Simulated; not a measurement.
# Neighbours in Cs₃Bi, shell by shell

Cs₃Bi in the cubic space group Fm3̄m, a = 9.506 Å. The picture shows the structure after relaxing cell and atoms with PBE.

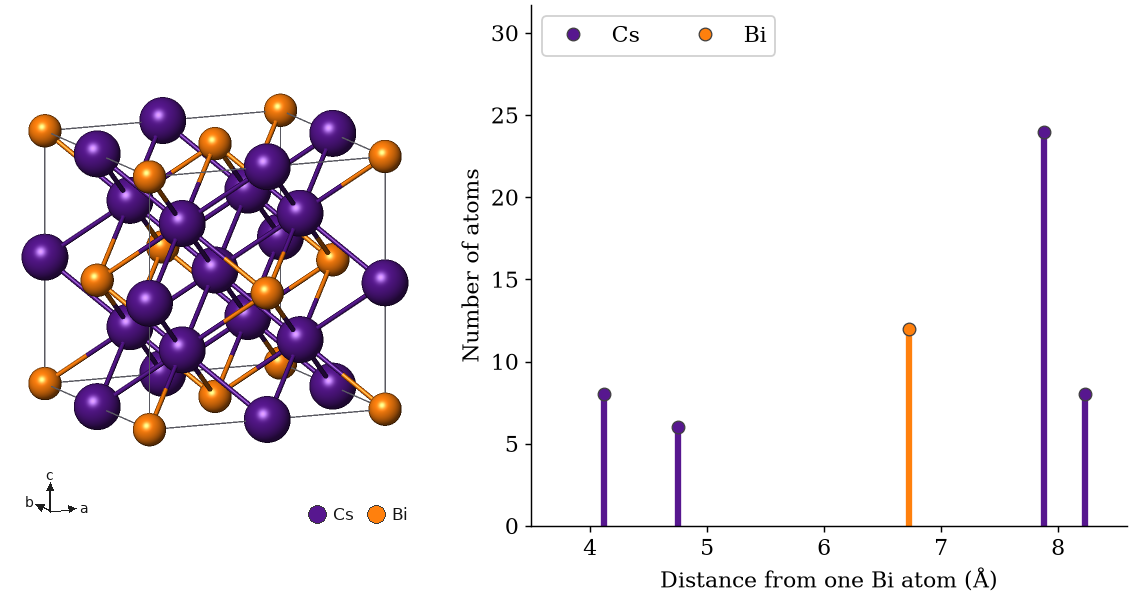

Counting outward from one Bi, the atoms come in shells: 8 Cs at 4.12 Å, 6 Cs at 4.75 Å, 12 Bi at 6.72 Å and 24 Cs at 7.88 Å. A pair distribution function has its peaks at these distances, each broadened by the atoms' motion. The nearest other Bi atoms lie 6.72 Å away, 1.63 times as far as the first shell.

```
distance (Å)  element  atoms
       4.116       Cs      8
       4.753       Cs      6
       6.722       Bi     12
       7.882       Cs     24
       8.232       Cs      8
```

The run says nothing on whether this crystal structure is the stable one.

Cost of the run (cell relaxation, PBE, Cs3Bi, 4 atoms, k-mesh 7×7×7, cutoff 420 eV): 18 s of wall time on 1 thread of Intel Xeon Platinum 8488C (Sapphire Rapids), shared host.
